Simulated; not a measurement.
# How BeS expands on heating

BeS (space group F4̄3m, No. 216), with a = 4.917 Å. Computed with RPBE phonons from the program in the quasi-harmonic approximation.

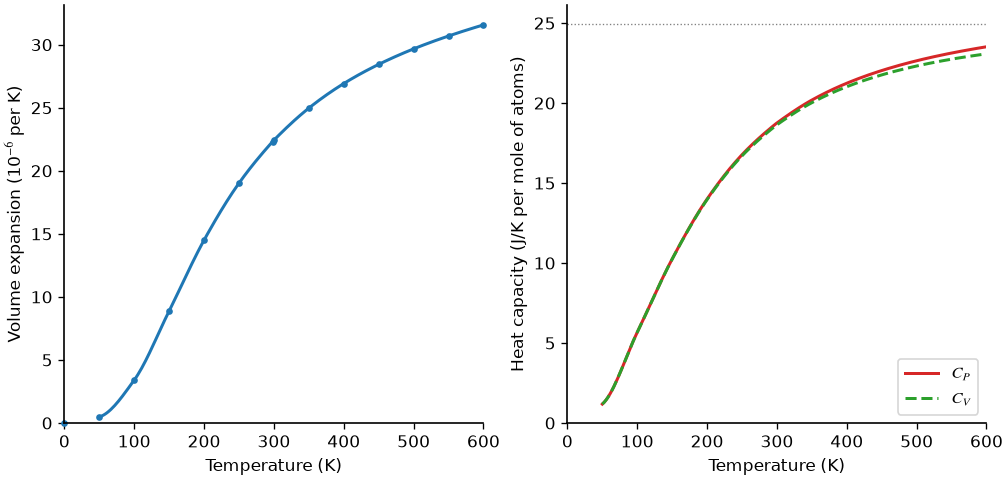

At 300 K the volume grows by 22.4 × 10⁻⁶ per kelvin, which is 7.5 × 10⁻⁶ for a length. At 600 K the heat capacity at constant pressure exceeds that at constant volume by 0.4 J/K per mole of atoms. The quasi-harmonic approximation behind this lets the phonons depend on the volume and on nothing else, which fails near melting.

Run time: 2.5 min on 4 threads of Arm Neoverse V2, shared host (DFPT phonons and thermal expansion, RPBE, BeS, 2 atoms, k-mesh 8×8×8, cutoff 487.2 eV, q-mesh 4×4×4).
